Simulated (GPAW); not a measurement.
**BAs: convergence and level of theory in optics**

How far do the settings move the optical read-outs of BAs?

Method: DFT, PBE, plane-wave PAW (GPAW data sets), scalar-relativistic, RPA, optical limit, in GPAW 26.7.0.

## (1) The structure

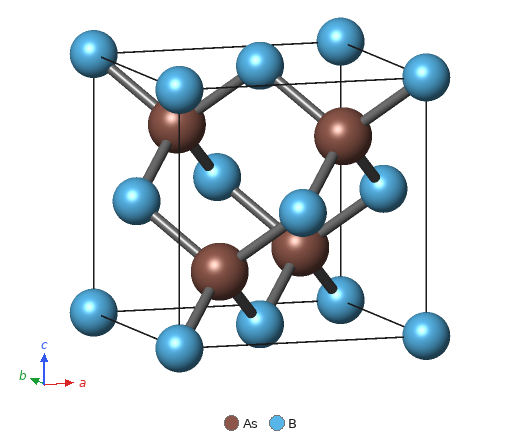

Start, viewed slightly off an axis; arsenic brown, boron blue. This picture shows the conventional cell, with its axes. Bonds to atoms that aren't drawn are left out. Some periodic images of atoms are drawn too.

As a file:

```cif
data_structure
_symmetry_space_group_name_H-M 'P 1'
_symmetry_Int_Tables_number 1
_cell_length_a 3.3778
_cell_length_b 3.3778
_cell_length_c 3.3778
_cell_angle_alpha 60.000
_cell_angle_beta 60.000
_cell_angle_gamma 60.000
_cell_volume 27.25
loop_
_atom_site_label
_atom_site_type_symbol
_atom_site_fract_x
_atom_site_fract_y
_atom_site_fract_z
_atom_site_occupancy
As1 As 0.75000 0.75000 0.75000 1
B2 B 0.00000 0.00000 0.00000 1
```

## (2) Ground state

The self-consistent density comes first; it also tells whether there is a gap, which decides the occupations and the need for a Drude term.

This step: DFT, PBE, plane-wave PAW (GPAW data sets), scalar-relativistic, ground state (GPAW 26.7.0).

Contents of gs.py:

```python
from ase import Atoms
from ase.dft.bandgap import bandgap
from gpaw import GPAW, PW, FermiDirac

atoms = Atoms(['As', 'B'],
              cell=[[0.000000000000, 2.388500000000, 2.388500000000],
                    [2.388500000000, 0.000000000000, 2.388500000000],
                    [2.388500000000, 2.388500000000, 0.000000000000]],
              scaled_positions=[[0.750000000000, 0.750000000000, 0.750000000000],
                                [0.000000000000, 0.000000000000, 0.000000000000]],
              pbc=[True, True, True])
atoms.calc = GPAW(mode=PW(500), xc='PBE', kpts={'size': (8, 8, 8), 'gamma': True},
                  occupations=FermiDirac(0.05), maxiter=150, txt='gs.txt')
print('energy (eV)', atoms.get_potential_energy())
print('Fermi level (eV)', atoms.calc.get_fermi_level())
print('valence electrons', atoms.calc.get_number_of_electrons())
print('gap (eV)', bandgap(atoms.calc, output=None)[0])
print('direct gap (eV)', bandgap(atoms.calc, direct=True, output=None)[0])
atoms.calc.write('gs.gpw')
```

The run is started by

```bash
$ OMP_NUM_THREADS=1 python gs.py
```

Numbers of over 12 decimals in the logs are rounded to 6 here.

The program printed:

```text
__  _  _
 | _ |_)|_||  |
 |__||  | ||/\| - 26.7.0

Versions:
  Python: 3.12.14
  ASE:    3.29.0
  Numpy:  2.5.5
  Scipy:  1.18.1
  Libxc:  7.0.0

Input parameters:
  mode=PW(ecut=500.0),
  kpts=MonkhorstPack(size=(8, 8, 8), gamma=True),
  maxiter=150,
  occupations=Occupations(name='fermi-dirac', width=0.05, fixmagmom=False),
  xc=XC(name='PBE')

Diagonalizing LCAO Hamiltonian
Converting LCAO to pw mode

[...]
|          6 |        11.270 |     0.000 |
|          7 |        12.707 |     0.000 |

Gap: 1.198 eV
Transition (v -> c):
  (s=0, k=0, n=3, [0.00, 0.00, 0.00]) -> (s=0, k=12, n=4, [0.38, 0.38, 0.00])
Direct/indirect transitions are different
Direct gap: 3.293 eV
Transition at: (s=0, k=0, n=3, [0.00, 0.00, 0.00])

--- standard output ---
energy (eV) -11.392067
Fermi level (eV) 8.558514
valence electrons 8.0
gap (eV) 1.197699
direct gap (eV) 3.292756
[key lines of the parts left out:]
Converged in 8 steps
Free energy:     -11.392067
dipole moment: (-3.209793, -3.209793, -3.209793)  # |e|*Ang
```

The job ended after 5.3 s (1 thread of Arm Neoverse V1, shared host; peak memory 0.12 GiB).

Read-outs, printed or worked out from the files:

- energy: -11.39 eV
- Fermi energy: 8.559 eV
- gap on the k-mesh: 1.198 eV
- direct gap on the mesh: 3.293 eV
- electrons: 8

There is a gap, 1.20 eV on this mesh (points off the mesh can give less), so no carriers' term is needed.

## (3) Bands for the response

At the fixed density, many empty bands are solved on the mesh of the response, since the spectrum sums over them.

This step: DFT, PBE, plane-wave PAW (GPAW data sets), scalar-relativistic, bands at fixed density (GPAW 26.7.0).

Contents of nscf.py:

```python
from ase.dft.bandgap import bandgap
from gpaw import GPAW, FermiDirac

calc = GPAW('gs.gpw').fixed_density(kpts={'size': (12, 12, 12), 'gamma': True}, nbands=26, convergence={'bands': 20},
                                    occupations=FermiDirac(0.001), txt='nscf.txt')
print('gap (eV)', bandgap(calc, output=None)[0])
print('direct gap (eV)', bandgap(calc, direct=True, output=None)[0])
print('top band over the Fermi level (eV)', min(calc.get_eigenvalues(kpt=k)[19] for k in range(len(calc.get_ibz_k_points()))) - calc.get_fermi_level())
calc.write('full.gpw', mode='all')
```

The run is started by

```bash
$ OMP_NUM_THREADS=1 python nscf.py
```

The program printed:

```text
Diagonalizing LCAO Hamiltonian
Converting LCAO to pw mode
convergence criteria:
- Maximum integral of absolute [eigenst]ate change: 4e-08 eV^2 / valence electron
maximum number of iterations: 150

SCF iterations
|iter     |      energy | eigst |  dens |
|iter:   1||             | +3.20 |       |
|iter:   2||             | +1.51 |       |
|iter:   3||             | -0.80 |       |
|iter:   4||             | -2.47 |       |
|iter:   5||             | -4.36 |       |
|iter:   6||             | -5.86 |       |
|iter:   7||             | -7.16 |       |
|iter:   8||             | -8.16c|       |
SCF steps: 8
  __  _  _
 | _ |_)|_||  |
 |__||  | ||/\| - 26.7.0

Versions:
  Python: 3.12.14
  ASE:    3.29.0
  Numpy:  2.5.5
  Scipy:  1.18.1
  Libxc:  7.0.0

Input parameters:
  mode=PW(ecut=500.0),
  convergence={'bands': 20},
  gpts=array([18, 18, 18]),
  kpts=MonkhorstPack(size=(12, 12, 12), gamma=True),
  maxiter=150,
  nbands=26,
  occupations=Occupations(name='fermi-dirac', width=0.001, fixmagmom=False),
  parallel={},
  xc=XC(name='PBE')

--- standard output ---
gap (eV) 1.190634
direct gap (eV) 3.292756
top band over the Fermi level (eV) 26.810506
```

Wall time 24 s (1 thread); peak memory 0.16 GiB.

This step gave:

```
gap on the k-mesh : 1.191 eV
```

## (4) Dielectric function, RPA

Transitions between filled and empty bands, summed over the zone, give the optical response, so mesh, band count and broadening shape it.

The induced potential is part of this response.

This step: DFT, PBE, plane-wave PAW (GPAW data sets), scalar-relativistic, RPA, optical limit (GPAW 26.7.0).

Contents of df.py:

```python
from gpaw.response.df import DielectricFunction

df = DielectricFunction('full.gpw', frequencies={'type': 'nonlinear', 'domega0': 0.03, 'omega2': 8},
                        ecut=60,
                        eta=0.1,
                        nbands=20,
                        txt='df.txt')
for direction in ['x']:
    df.get_dielectric_function(xc='RPA', direction=direction, filename=f'df_{direction}.csv')
```

The run is started by

```bash
$ OMP_NUM_THREADS=1 python df.py
```

The program printed:

```text
Using integrator: PointIntegrator
NonLinearFrequencyDescriptor(from 0.000 to 51.418 eV, 469 points)
Nonperiodic BCs:  [False False False]
Using integrator: PointIntegrator
NonLinearFrequencyDescriptor(from 0.000 to 51.418 eV, 469 points)
Nonperiodic BCs:  [False False False]

Calculating chi0 body with:
    Ground state adapter containing:
    Number of spins: 1
    Number of kpoints: 1728
    Number of irreducible kpoints: 72
    Number of completely occupied states: 4
    Number of partially occupied states: 4

    Linear response parametrization:
    q_c: [0.0, 0.0, 0.0]
[...]
Calculating chi0 optical extensions with:
    Ground state adapter containing:
    Number of spins: 1
    Number of kpoints: 1728
    Number of irreducible kpoints: 72
    Number of completely occupied states: 4
    Number of partially occupied states: 4

    Linear response parametrization:
    Number of frequency points: 469
    Planewave cutoff: 60.0
    Number of bands: 20
    Number of planewaves: 27
    Broadening (eta): 0.1
Integrating chi0 head and wings.

Symmetries of q_c:
    Direct symmetries (Uq -> q): 24
    Indirect symmetries (TUq -> q): 24
In total 48 allowed symmetries.

72 groups of equivalent kpoints. 95.833333% reduction.

Integral kind: spectral function wings
```

Run time: 4.6 s. Hardware: 1 thread; peak memory 0.21 GiB.

This step gave:

* electronic dielectric constant ε∞, mean over x, y and z (by symmetry where fewer were run): 9.394
* main peak of Im epsilon, first axis: 5.571 eV

The Im ε, E ∥ x has structure finer than the step of the table below, so its rows give means over 1 eV, whole bins alone (the curve runs from 0 to 21.9 eV). Peaks (eV: height): 5.6: 37.4, 6.6: 24.8.

Values under the direct gap are tails of Lorentzian lines. Table of Im ε, E ∥ x by photon energy; means over each step:

```csv
photon energy (eV),"Im ε, E ∥ x"
1,0.0628
2,0.174
3,1.01
4,8.26
5,16.9
6,19.4
7,13.4
8,5.05
9,4.43
10,2.48
11,1.60
12,1.63
13,1.11
14,1.03
15,0.736
16,0.616
17,0.532
18,0.432
19,0.442
20,0.386
21,0.306
```

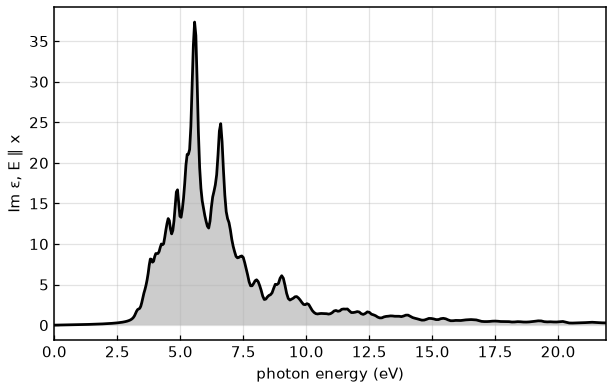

Im ε, E ∥ x, plotted against photon energy.

## (5) ALDA kernel

ALDA on top of RPA lets exchange and correlation respond too.

This step: DFT, PBE, plane-wave PAW (GPAW data sets), scalar-relativistic, linear-response TDDFT with the ALDA kernel, optical limit (GPAW 26.7.0).

Edit df.py of step 4 so:

```diff
@@ -8,2 +8,2 @@
 for direction in ['x']:
-    df.get_dielectric_function(xc='RPA', direction=direction, filename=f'df_{direction}.csv')
+    df.get_dielectric_function(xc='ALDA', direction=direction, filename=f'df_{direction}.csv')
```

The run is started by

```bash
$ OMP_NUM_THREADS=1 python df.py
```

The program printed:

```text
Using integrator: PointIntegrator
NonLinearFrequencyDescriptor(from 0.000 to 51.418 eV, 469 points)
Nonperiodic BCs:  [False False False]
Using integrator: PointIntegrator
NonLinearFrequencyDescriptor(from 0.000 to 51.418 eV, 469 points)
Nonperiodic BCs:  [False False False]

Calculating chi0 body with:
    Ground state adapter containing:
    Number of spins: 1
    Number of kpoints: 1728
    Number of irreducible kpoints: 72
    Number of completely occupied states: 4
    Number of partially occupied states: 4

    Linear response parametrization:
    q_c: [0.0, 0.0, 0.0]
[...]
Calculating chi0 optical extensions with:
    Ground state adapter containing:
    Number of spins: 1
    Number of kpoints: 1728
    Number of irreducible kpoints: 72
    Number of completely occupied states: 4
    Number of partially occupied states: 4

    Linear response parametrization:
    Number of frequency points: 469
    Planewave cutoff: 60.0
    Number of bands: 20
    Number of planewaves: 27
    Broadening (eta): 0.1
Integrating chi0 head and wings.

Symmetries of q_c:
    Direct symmetries (Uq -> q): 24
    Indirect symmetries (TUq -> q): 24
In total 48 allowed symmetries.

72 groups of equivalent kpoints. 95.833333% reduction.

Integral kind: spectral function wings
```

It took 5.3 s on 1 thread; peak memory 0.39 GiB.

Numbers from this step:

| Item | Value |
| --- | --- |
| electronic dielectric constant ε∞, mean over x, y and z (by symmetry where fewer were run) | 9.933 |
| main peak of Im epsilon, first axis | 5.541 eV |

The Im ε has structure finer than the step of the table below, so its rows give means over 1 eV, whole bins alone (the curve runs from 0 to 21.9 eV). Peaks (eV: height): base run 5.6: 37.4, 6.6: 24.8; ALDA kernel 5.6: 40.3, 6.5: 24.6.

The runs together. The Im ε by photon energy; means over each step:

```csv
photon energy (eV),base run,ALDA kernel
1,0.0628,0.0690
2,0.174,0.193
3,1.01,1.10
4,8.26,9.34
5,16.9,20.2
6,19.4,20.2
7,13.4,12.5
8,5.05,4.80
9,4.43,4.25
10,2.48,2.25
11,1.60,1.55
12,1.63,1.54
13,1.11,1.06
14,1.03,0.981
15,0.736,0.703
16,0.616,0.586
17,0.532,0.501
18,0.432,0.415
19,0.442,0.429
20,0.386,0.354
21,0.306,0.291
```

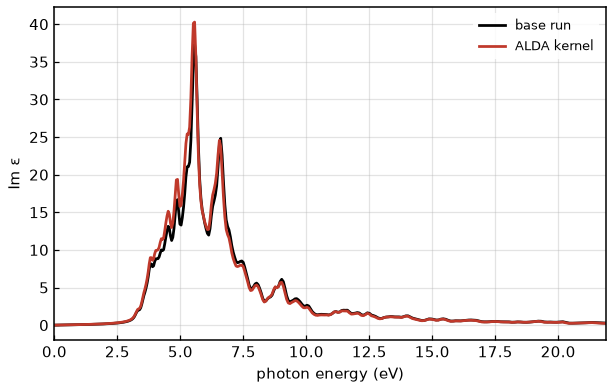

Im ε against photon energy.

ε∞ goes from 9.39 to 9.93 and the main peak goes from 5.57 to 5.54 eV, at about the same cost with the bands' step included (this step alone took 5.3 s, against 4.6 s).

## (6) Summary of results

- electronic dielectric constant ε∞, mean over x, y and z (by symmetry where fewer were run) (RPA): 9.39
- main peak of Im epsilon, first axis: 5.57 eV

ε∞ moves in “ALDA kernel” (+6 %). On the mesh the gap is 1.19 eV and the least direct gap 3.29 eV, so on this mesh the band edges lie at different points. In the base spectrum excitons and phonon-assisted transitions are missing; PBE gaps are as a rule too small, which pulls the onset down and ε∞ up. The sum runs over mesh points, so small or evenly spaced maxima can still be ripples of the mesh. Besides steps told in other documents, this task had 1 run with a known fault of program or setting; those not told in a step above aren't shown.

[Machine, clock and banner lines and Python warnings are left out of the logs.]

[Logs are printed without paths, hosts, clocks, repeated set-up lines and the standing remarks that a program may print on its own settings, such as how far it seeks lower states.]

[Hosts, paths, dates, database ids (printed as entryN), source tags and the programs' standing remarks are cut or masked in the printed files.]
